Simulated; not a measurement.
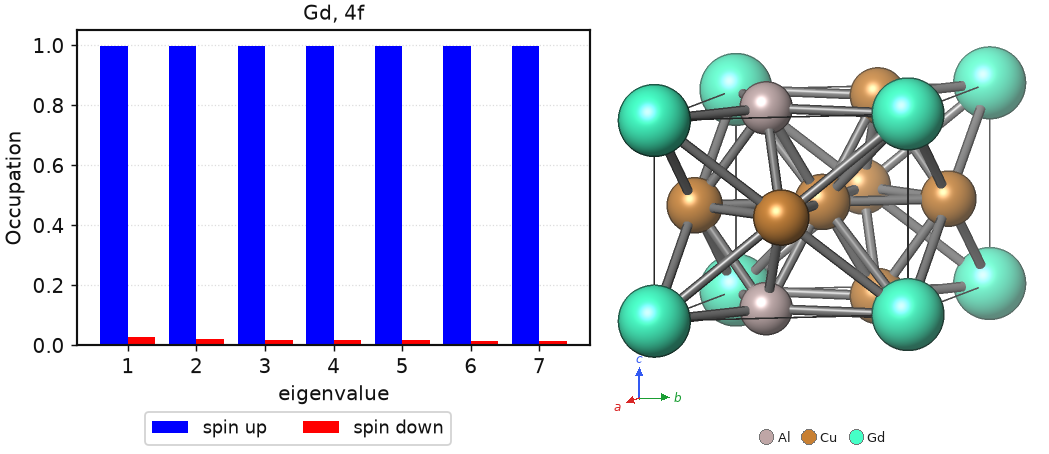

What does the plot show?

Eigenvalues of the local occupation matrix of the f shell (Löwdin-orthogonalised atomic projectors). The structure is drawn too. System: GdAlCu₄, space group P-6m2 (No. 187), 6 atoms in the cell. Level of theory: DFT PBE, scalar-relativistic, plane waves, PAW, spin-polarised, 6×6×4 k mesh, 420 eV cutoff, Gaussian smearing of 0.1 eV.

Counting eigenvalues over 0.6 as filled, Gd has 7 filled f states (f⁷), 7 up and 0 down; the eigenvalues sum to 7.1.

The run may have settled in a state above the lowest, so this need not be the ground state. The k mesh is coarse for this system. Spin-orbit coupling is left out, which matters for Gd. Open shells can settle in several states, and this one need not be the lowest.

Timing: the PBE single point behind this (6 atoms in its input) took 9.2 s of wall time on 8 threads of Arm Neoverse V1, with a peak memory of 0.66 GiB. The host was shared, so the time is rough. The program was a development build.
